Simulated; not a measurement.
# Atomic motion in the optical modes of BaF₂

Frankdicksonite (BaF₂) in the cubic space group Fm3̄m. The arrows show how the atoms move in two of the vibrations at the zone centre; half a period later all arrows turn round. Modes computed with PBE, with spin–orbit coupling by linear response (a plane-wave cutoff of 420 eV and 6 × 6 × 6 k-points), at the computed lattice constants.

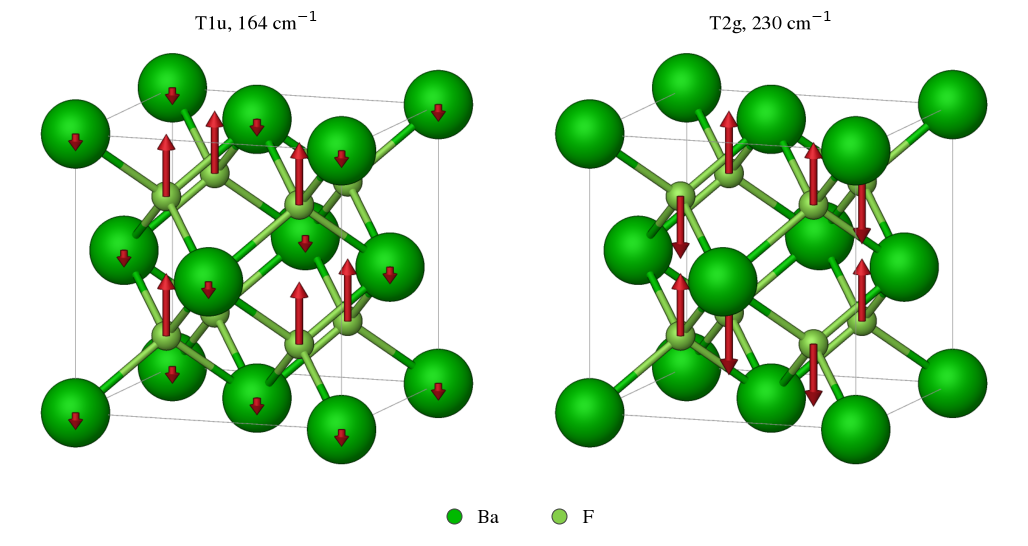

- The T1u mode at 164 cm⁻¹ is threefold, so the motion can also point elsewhere; in it F has 78 % of the kinetic energy. It absorbs infrared light.
- The T2g mode at 230 cm⁻¹ is threefold, so the motion can also point elsewhere; in it the Ba atom stays at rest and the F atoms move. It absorbs no infrared light.
- The electric field that a polar vibration sets up near the zone centre splits off a longitudinal mode at a higher frequency, which isn't drawn here.

Cost of the run (DFPT phonons, PBE, spin-orbit, BaF2, 3 atoms, k-mesh 6×6×6, cutoff 420 eV): 37 s of wall time on 4 threads of Arm Neoverse V1, shared host.
